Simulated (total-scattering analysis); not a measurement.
# G(r) of aqueous KF, 5.9 mol/kg

Aqueous KF, 5.9 mol/kg at 300 K, in a periodic box of 964 atoms; classical molecular dynamics, Joung-Cheatham ions (J. Phys. Chem. B 112, 9020 (2008)); SPC/E water (Berendsen, Grigera and Straatsma, J. Phys. Chem. 91, 6269 (1987)). The density is 1.31 g/cm³. All curves are averages over 12.5 ps.

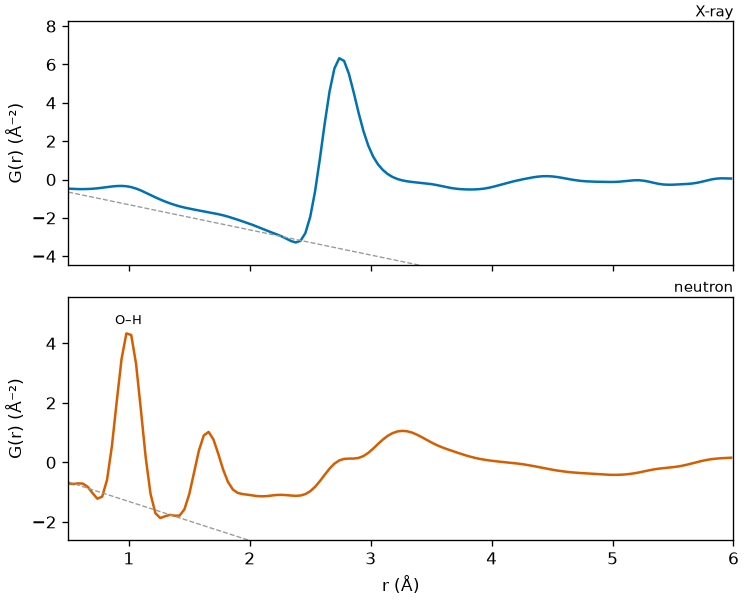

In the neutron curve the peak at 1.00 Å comes mainly from O–H pairs. X-rays bring out O–O (38 % of their weight at Q = 0, 8 % for neutrons), neutrons H–H (44 % against 2 %). Hydrogen is taken as deuterium. At small r no two atoms meet, and G(r) follows −4πρ₀r (dashed) with ρ₀ = 0.1045 atoms per Å³. Measured curves are checked by that slope. The curves include the broadening of a measurement up to Q = 25 Å⁻¹ with a Lorch window.

Values given without a source come from calculations.

The run (LAMMPS, dynamics of 21800 steps in all, K8H150O75F8, 964 atoms) took 93 s on 1 thread of Arm Neoverse V1, shared host.
